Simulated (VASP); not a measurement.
# A vacancy on the O site in KTaO3, part 6 of 11

Aim: the formation energy and local structure of a vacancy on the O site in KTaO3. The start is a cell from a database of measured crystal structures.

VASP 6.6.1, plane waves and PAW; the level of theory is named at each step.

So far. Step 5 (Relaxing the atoms): The run ended after 4 ionic steps, 0.023 eV below its first step, once the forces on the free atoms met EDIFFG = -0.03. Step 5 (Relaxing the atoms): Energy at zero smearing: -9.88641 eV.

### Step 6. The defect cell, charge 0

This step: PBE; plane waves and PAW (Ta, K_pv, O) (VASP 6.6.1).

System of this step: K8Ta8O23. The cell holds 39 atoms: 8 Ta, 8 K and 23 O. Cell: a = 8.064 Å, b = 8.064 Å, c = 8.064 Å, α = 90.0°, β = 90.0°, γ = 90.0°. It derives from KTaO3. Nearest the centre at fractional (0.000, 0.000, 0.250): Ta1 at 2.00 Å, Ta2 at 2.03 Å, K15 at 2.81 Å, O27 at 2.81 Å, O32 at 2.81 Å, O33 at 2.83 Å, K11 at 2.83 Å, O24 at 2.84 Å.

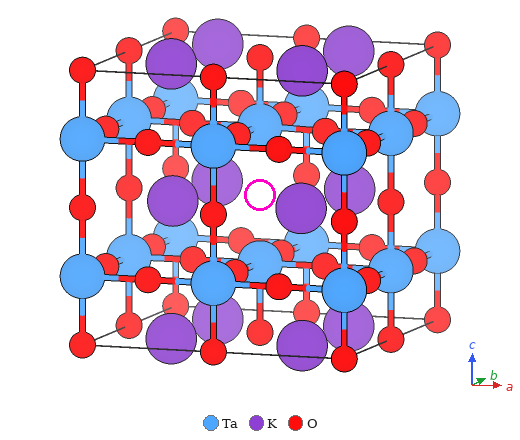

The cell of this step (tantalum blue, potassium purple, oxygen red). A ring marks the centre wherever it is empty. Some periodic images of atoms are drawn too.

Atoms within 3.3 Å of the defect's centre start slightly displaced, with symmetry off, so that a distortion can develop. The atoms relax at the host's fixed cell.

INCAR

```
SYSTEM = K8Ta8O23
PREC = Normal
ENCUT = 400
EDIFF = 1E-05
NELM = 120
ISMEAR = 0
SIGMA = 0.05
LREAL = Auto
ALGO = Fast
GGA = PE
NBANDS = 144
LASPH = .TRUE.
LORBIT = 11
LWAVE = True
LCHARG = .TRUE.
KPAR = 4
IBRION = 2
NSW = 50
ISIF = 2
EDIFFG = -0.03
POTIM = 0.4
MAXMIX = 40
ISYM = 0
```

POSCAR

```
K8Ta8O23
1.0
    8.0638866430      0.0000000000      0.0000000000
    0.0000000000      8.0638866430      0.0000000000
    0.0000000000      0.0000000000      8.0638866430
Ta K O
8 8 23
Direct
    0.0004677500      0.9995085300      0.0023825600
    0.0003902600      0.9980071500      0.5013452400
    0.0000000000      0.5000000000      0.0000000000
    0.0000000000      0.5000000000      0.5000000000
    0.5000000000      0.0000000000      0.0000000000
    0.5000000000      0.0000000000      0.5000000000
    0.5000000000      0.5000000000      0.0000000000
    0.5000000000      0.5000000000      0.5000000000
    0.2533611700      0.2503497500      0.2472339700
    0.2500000000      0.2500000000      0.7500000000
    0.2462439300      0.7492218100      0.2494076400
    0.2500000000      0.7500000000      0.7500000000
    0.7475675700      0.2495178000      0.2529166200
    0.7500000000      0.2500000000      0.7500000000
    0.7550070500      0.7529067100      0.2509838500
    0.7500000000      0.7500000000      0.7500000000
    0.0000000000      0.0000000000      0.7500000000
    0.0000000000      0.5000000000      0.2500000000
    0.0000000000      0.5000000000      0.7500000000
    0.5000000000      0.0000000000      0.2500000000
    0.5000000000      0.0000000000      0.7500000000
    0.5000000000      0.5000000000      0.2500000000
    0.5000000000      0.5000000000      0.7500000000
    0.9918023000      0.2501935600      0.0025435100
    0.0037350300      0.2477012100      0.5067784100
    0.9950876100      0.7475389200      0.0034786600
    0.0001825000      0.7574494800      0.5007013500
    0.5000000000      0.2500000000      0.0000000000
    0.5000000000      0.2500000000      0.5000000000
    0.5000000000      0.7500000000      0.0000000000
    0.5000000000      0.7500000000      0.5000000000
    0.2472637900      0.0009292700      0.0038373100
    0.2505990000      0.9978216600      0.4950102700
    0.2500000000      0.5000000000      0.0000000000
    0.2500000000      0.5000000000      0.5000000000
    0.7452365600      0.9973471800      0.0023103700
    0.7416288200      0.0014374100      0.4978361300
    0.7500000000      0.5000000000      0.0000000000
    0.7500000000      0.5000000000      0.5000000000
```

KPOINTS

```
Automatic mesh
0
Gamma
2 2 2
0 0 0
```

Potentials, in the order of the species: Ta, K_pv and O (PBE family, release 64).

The run is started by

```console
> mpirun -np 4 vasp_std
```

What it wrote:

```text
[banner, memory and clock lines left out]
running    4 mpi-ranks, on    1 nodes
 distrk:  each k-point on    1 cores,    4 groups
 distr:  one band on    1 cores,    1 groups

 POSCAR found type information on POSCAR TaK O
 POSCAR found :  3 types and      39 ions
 LDA part: xc-table for (Slater+PW92), standard interpolation
 POSCAR, INCAR and KPOINTS ok, starting setup
 FFT: planning ... GRIDC
 FFT: planning ... GRID_SOFT
 FFT: planning ... GRID
 WAVECAR not read
 entering main loop
       N       E                     dE             d eps       ncg     rms          rms(c)
DAV:   1     0.185140891367E+04    0.18514E+04   -0.94846E+04  2304   0.127E+03
DAV:   2    -0.157686405617E+03   -0.20091E+04   -0.19269E+04  2744   0.362E+02
DAV:   3    -0.378436807856E+03   -0.22075E+03   -0.21903E+03  2656   0.128E+02
DAV:   4    -0.383407768102E+03   -0.49710E+01   -0.49406E+01  2688   0.198E+01
DAV:   5    -0.383499765362E+03   -0.91997E-01   -0.91728E-01  2912   0.249E+00    0.892E+01
RMM:   6    -0.318063635480E+03    0.65436E+02   -0.29014E+02  2311   0.344E+01    0.360E+01
RMM:   7    -0.317188437632E+03    0.87520E+00   -0.21318E+01  2314   0.985E+00    0.203E+01
RMM:   8    -0.316791982712E+03    0.39645E+00   -0.63440E+00  2306   0.625E+00    0.310E+00
RMM:   9    -0.316747224332E+03    0.44758E-01   -0.14217E+00  2491   0.219E+00    0.128E+00
RMM:  10    -0.316749730594E+03   -0.25063E-02   -0.31022E-01  2539   0.989E-01    0.863E-01
RMM:  11    -0.316745164085E+03    0.45665E-02   -0.38137E-02  2338   0.434E-01    0.510E-01
RMM:  12    -0.316746673381E+03   -0.15093E-02   -0.11778E-02  2461   0.227E-01    0.200E-01
RMM:  13    -0.316746464049E+03    0.20933E-03   -0.46428E-03  2486   0.139E-01    0.113E-01
RMM:  14    -0.316746466459E+03   -0.24094E-05   -0.83992E-04  2583   0.524E-02    0.415E-02
RMM:  15    -0.316746466375E+03    0.83348E-07   -0.14973E-04  2148   0.207E-02    0.291E-02
RMM:  16    -0.316746460656E+03    0.57198E-05   -0.40796E-05  1777   0.140E-02
   1 F= -.31674646E+03 E0= -.31673728E+03  d E =-.316746E+03
 curvature:   0.00 expect dE= 0.000E+00 dE for cont linesearch  0.000E+00
 trial: gam= 0.00000 g(F)=  0.115E+01 g(S)=  0.000E+00 ort = 0.000E+00 (trialstep = 0.100E+01)
 search vector abs. value=  0.115E+01
 bond charge predicted
       N       E                     dE             d eps       ncg     rms          rms(c)
DAV:   1    -0.317078113292E+03   -0.33165E+00   -0.16436E+02  2400   0.317E+01    0.745E+00
RMM:   2    -0.317262776363E+03   -0.18466E+00   -0.34768E+00  2304   0.447E+00    0.428E+00
RMM:   3    -0.317241925806E+03    0.20851E-01   -0.37560E-01  2329   0.147E+00    0.215E+00
RMM:   4    -0.317216965552E+03    0.24960E-01   -0.17231E-01  2306   0.926E-01    0.956E-01
RMM:   5    -0.317210009598E+03    0.69560E-02   -0.53709E-02  2327   0.542E-01    0.459E-01
RMM:   6    -0.317209721126E+03    0.28847E-03   -0.11489E-02  2484   0.220E-01    0.266E-01
RMM:   7    -0.317209430118E+03    0.29101E-03   -0.38702E-03  2350   0.141E-01    0.114E-01
RMM:   8    -0.317209354250E+03    0.75868E-04   -0.77176E-04  2487   0.574E-02    0.496E-02
RMM:   9    -0.317209349063E+03    0.51872E-05   -0.30607E-04  2271   0.343E-02    0.319E-02
RMM:  10    -0.317209344888E+03    0.41741E-05   -0.63533E-05  1931   0.153E-02
   2 F= -.31720934E+03 E0= -.31719944E+03  d E =-.462884E+00
[... from here on, the cycles between the ionic steps are left out ...]
   3 F= -.31723346E+03 E0= -.31722397E+03  d E =-.487001E+00
   4 F= -.31727339E+03 E0= -.31726352E+03  d E =-.399254E-01
   5 F= -.31727345E+03 E0= -.31726355E+03  d E =-.399874E-01
   6 F= -.31729857E+03 E0= -.31728860E+03  d E =-.251253E-01
   7 F= -.31730394E+03 E0= -.31729389E+03  d E =-.304885E-01
   8 F= -.31731482E+03 E0= -.31730467E+03  d E =-.108780E-01
   9 F= -.31731519E+03 E0= -.31730503E+03  d E =-.112477E-01
  10 F= -.31731997E+03 E0= -.31730971E+03  d E =-.478292E-02
  11 F= -.31731997E+03 E0= -.31730971E+03  d E =-.478215E-02
  12 F= -.31732088E+03 E0= -.31731059E+03  d E =-.907622E-03
  13 F= -.31732087E+03 E0= -.31731059E+03  d E =-.905714E-03
 curvature:  -0.74 expect dE=-0.506E-03 dE for cont linesearch -0.813E-06
 trial: gam= 0.39333 g(F)=  0.680E-03 g(S)=  0.000E+00 ort = 0.477E-04 (trialstep = 0.116E+01)
 search vector abs. value=  0.104E-02
 bond charge predicted
       N       E                     dE             d eps       ncg     rms          rms(c)
DAV:   1    -0.317321082185E+03   -0.20866E-03   -0.23151E-01  2376   0.138E+00    0.128E-01
RMM:   2    -0.317321456990E+03   -0.37481E-03   -0.45471E-03  2306   0.185E-01    0.653E-02
RMM:   3    -0.317321422582E+03    0.34407E-04   -0.42795E-04  2334   0.571E-02    0.332E-02
RMM:   4    -0.317321419739E+03    0.28434E-05   -0.14572E-04  2198   0.287E-02    0.139E-02
RMM:   5    -0.317321420045E+03   -0.30614E-06   -0.27922E-05  1536   0.117E-02
  14 F= -.31732142E+03 E0= -.31731114E+03  d E =-.546710E-03
 trial-energy change:   -0.000547  1 .order   -0.000536   -0.000813   -0.000258
 step:   1.7032(harm=  1.7032)  dis= 0.00288  next Energy=  -317.321469 (dE=-0.595E-03)
 reached required accuracy - stopping structural energy minimisation
 writing wavefunctions
```

Wall time 5 min (4 MPI ranks of Intel Xeon 6975P-C (Granite Rapids), shared host); peak memory 1.9 GiB.

From OUTCAR (step 6):

```text
   k-points           NKPTS =      8   k-points in BZ     NKDIM =      8   number of bands    NBANDS=    144

   NELECT =     234.0000    total number of electrons

 E-fermi :   2.5970

 k-point     1 :       0.0000    0.0000    0.0000
  band No.  band energies     occupation
    ...
    116       0.4167      2.00000
    117       2.3505      2.00000
    118       2.5447      1.86142
    119       2.5583      1.72696
    120       2.5584      1.72591
    121       2.6909      0.00795
    122       2.7047      0.00232
    123       2.7048      0.00229
    124       4.4910      0.00000
    125       4.4914      0.00000
    ...

  Total      -13.8269260    -13.8366659     -9.7986763     -0.0009250      0.0031933      0.0027334
  in kB      -42.2476911    -42.2774511    -29.9395143     -0.0028264      0.0097570      0.0083519
  external PRESSURE =     -38.1548855 kB  Pullay stress =       0.0000000 kB

 POSITION                                       TOTAL-FORCE (eV/Angst)
 -----------------------------------------------------------------------------------
      8.05892      8.06319      8.00748         0.015044      0.000568     -0.022926
      8.06122      0.00025      4.10052        -0.005190     -0.013019      0.021789
      8.05906      4.03109      0.01224        -0.003939      0.004189      0.008103
      8.06245      4.03155      4.02457        -0.011502      0.007452     -0.001840
      4.02729      0.00048      0.01178        -0.008710      0.005913      0.004197
      4.02812      0.00176      4.02371        -0.001857      0.006990      0.003410
      4.02695      4.03309      0.00343        -0.012103     -0.007509      0.009424
      4.03055      4.03451      4.03468        -0.014902     -0.006760      0.014478
      2.03380      2.03964      2.01860         0.007783     -0.000488      0.002007
      2.03822      2.04183      6.05143        -0.010593     -0.008371     -0.002525
      2.03429      6.02441      2.01802         0.002091     -0.000463      0.005478
      2.03677      6.02193      6.05127        -0.007620      0.009293     -0.001724
      6.02140      2.03905      2.02059        -0.007447      0.001127     -0.006085
      6.01725      2.04117      6.05073         0.008283     -0.006458      0.001817
      6.02133      6.02548      2.02060        -0.003599     -0.003569     -0.006076
      6.01859      6.02270      6.05019         0.005421      0.007441      0.003768
      8.06216      8.06216      6.05407        -0.005529      0.003174     -0.014752
      8.05949      4.02920      2.02057         0.002033      0.007878     -0.000361
      8.05924      4.03286      6.05279         0.003192     -0.004035     -0.002020
      4.02907      8.06323      2.01776        -0.002420      0.002552      0.009390
      4.02266      8.06307      6.05007         0.014768      0.003236     -0.005421
      4.02817      4.03236      2.01781        -0.000029     -0.001105      0.007199
      4.02819      4.03231      6.05010         0.000161     -0.000471     -0.004457
      8.05537      1.98646      0.06064         0.003358      0.010167     -0.003059
[...]
-----------------------------------------------------------------------------------
    total drift:                                0.014965      0.024608      0.007587

  FREE ENERGIE OF THE ION-ELECTRON SYSTEM (eV)
  ---------------------------------------------------
  free  energy   TOTEN  =      -317.3214200452 eV

  energy  without entropy=     -317.3008553150  energy(sigma->0) =     -317.31113768

[... 4 parts as in an earlier step ...]

[... 10 further parts left out ...]
```

Relaxation path:

```
step  energy less that of the first step (eV)  largest force (eV/Å)
   1                                   0.0000                2.5565
   2                                  -0.4629                1.0059
   3                                  -0.4870                0.5269
   4                                  -0.5269                0.4153
   5                                  -0.5270                0.4385
   6                                  -0.5521                0.1956
   7                                  -0.5575                0.2016
   8                                  -0.5684                0.1626
   9                                  -0.5687                0.1724
  10                                  -0.5735                0.0937
  11                                  -0.5735                0.0975
  12                                  -0.5744                0.0439
  13                                  -0.5744                0.0418
  14                                  -0.5750                0.0274
```

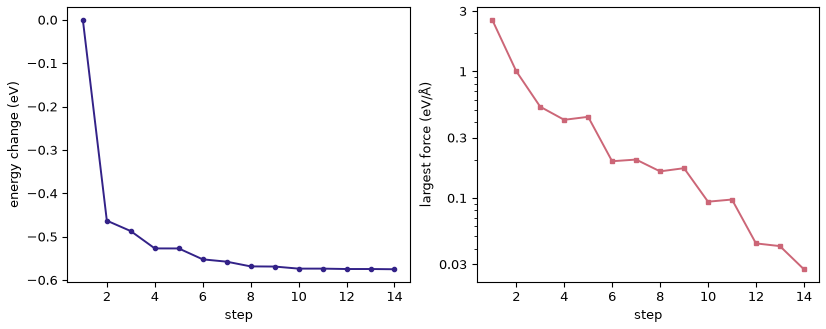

Energy and largest force along the relaxation.

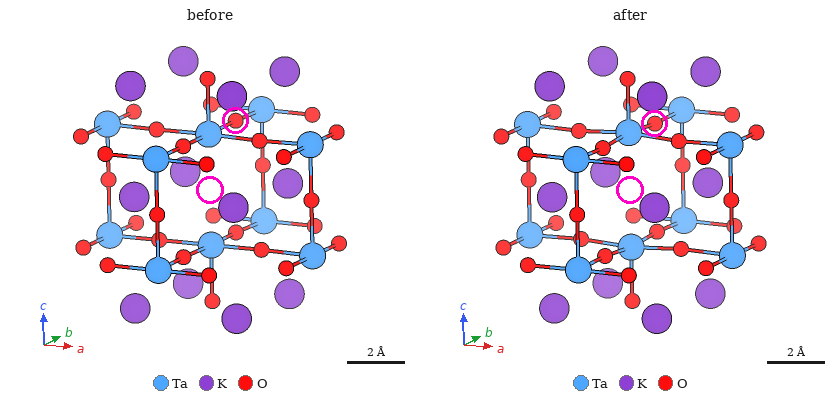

Before and after: the atoms that start within 5 Å of the centre. O25, which moves most, is ringed if it is among them. A ring with no atom in it marks the empty centre.

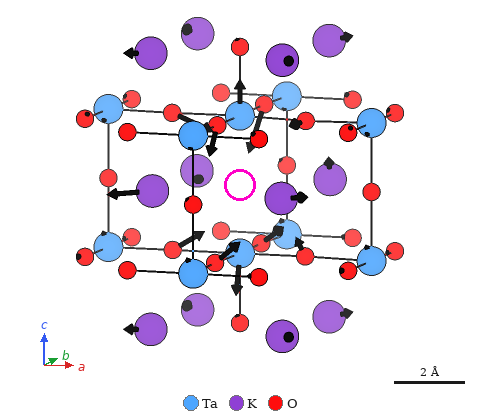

Displacements in the relaxation near the centre, exaggerated; the longest in the cell stands for 0.11 Å. A ring marks the centre wherever it is empty.

The atoms that moved most (Å):

```
atom      dx      dy      dz  length
 O25  -0.031  -0.010  -0.102   0.107
 O37   0.092  -0.009  -0.033   0.098
 K15  -0.067  -0.046  -0.003   0.081
 O24   0.058  -0.031   0.040   0.077
 Ta1  -0.009   0.003  -0.076   0.076
 O36   0.059   0.019   0.037   0.073
 O26   0.035   0.047   0.036   0.069
 O27  -0.005  -0.031  -0.056   0.064
```

Final coordinates:

```
Ta K O
1.0
     8.06389    0.00000    0.00000
     0.00000    8.06389    0.00000
     0.00000    0.00000    8.06389
Ta K O
8 8 23
Direct
  0.99938 0.99991 0.99301
  0.99967 0.00003 0.50850
  0.99940 0.49989 0.00152
  0.99982 0.49995 0.49909
  0.49942 0.00006 0.00146
  0.49953 0.00022 0.49898
  0.49938 0.50014 0.00043
  0.49983 0.50032 0.50034
  0.25221 0.25293 0.25033
  0.25276 0.25321 0.75044
  0.25227 0.74709 0.25025
  0.25258 0.74678 0.75042
  0.74671 0.25286 0.25057
  0.74620 0.25313 0.75035
  0.74670 0.74722 0.25057
  0.74636 0.74687 0.75028
  0.99979 0.99979 0.75076
  0.99946 0.49966 0.25057
  0.99942 0.50011 0.75060
  0.49964 0.99992 0.25022
  0.49885 0.99990 0.75027
  0.49953 0.50005 0.25023
  0.49953 0.50005 0.75027
  0.99894 0.24634 0.00752
  0.99992 0.24651 0.49410
  0.99937 0.75340 0.00793
  0.99954 0.75359 0.49375
  0.49926 0.24922 0.99990
  0.49943 0.24942 0.50038
  0.49866 0.75062 0.99988
  0.49999 0.75074 0.50038
  0.24561 0.00009 0.00775
  0.24600 0.99994 0.49331
  0.24865 0.49955 0.00016
  0.24890 0.50041 0.50068
  0.75260 0.99968 0.00694
  0.75302 0.00033 0.49378
  0.74994 0.50015 0.00018
  0.75028 0.49985 0.50068
```

This step gave:

```yaml
electronic_cycles: 89
electrons: 234
free_energy_toten: -317.3214 eV
energy_at_zero_smearing: -317.3111 eV
fermi_energy: 2.597 eV
```

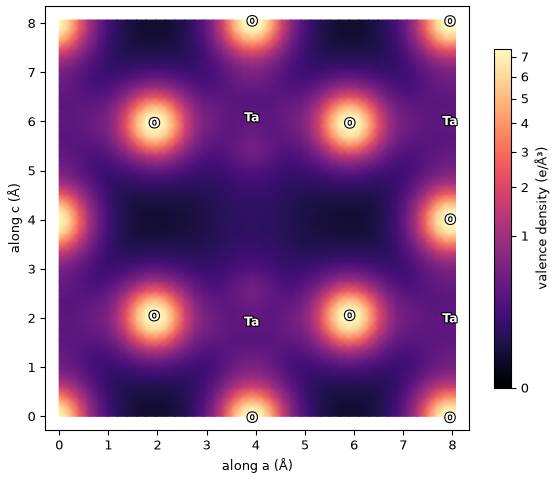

Valence density in the ac plane at fractional y = 0.000, through the centre, with atoms of Ta and O within 0.45 Å of it. It is the smooth field of the valence electrons, not physical close to the nuclei. The colour scale is stretched toward low values.

The run ended after 14 ionic steps, 0.575 eV below its first step, once the forces on the free atoms met EDIFFG = -0.03.

The 2 first neighbours (Ta) lie 2.02 Å from the site in the perfect crystal and 2.08 Å on average after the relaxation (+3.1 %).

Levels at the Fermi energy are partly filled: the carrier is shared among close levels or spread over a band.

[end of part 6 of 11]

[Lines on the potential files, build, host, timing and source positions are cut from VASP's logs without a mark.]

[Logs are printed without paths, hosts, clocks, repeated set-up lines and the standing remarks that a program may print on its own settings, such as how far it seeks lower states.]

[Hosts, paths, dates, database ids (printed as entryN), source tags and the programs' standing remarks are cut or masked in the printed files.]

[Runs that stopped without an error message from VASP are left out.]

[In band tables of VASP the shares of atoms and orbitals are scaled to a sum of 1 inside the atoms' spheres.]
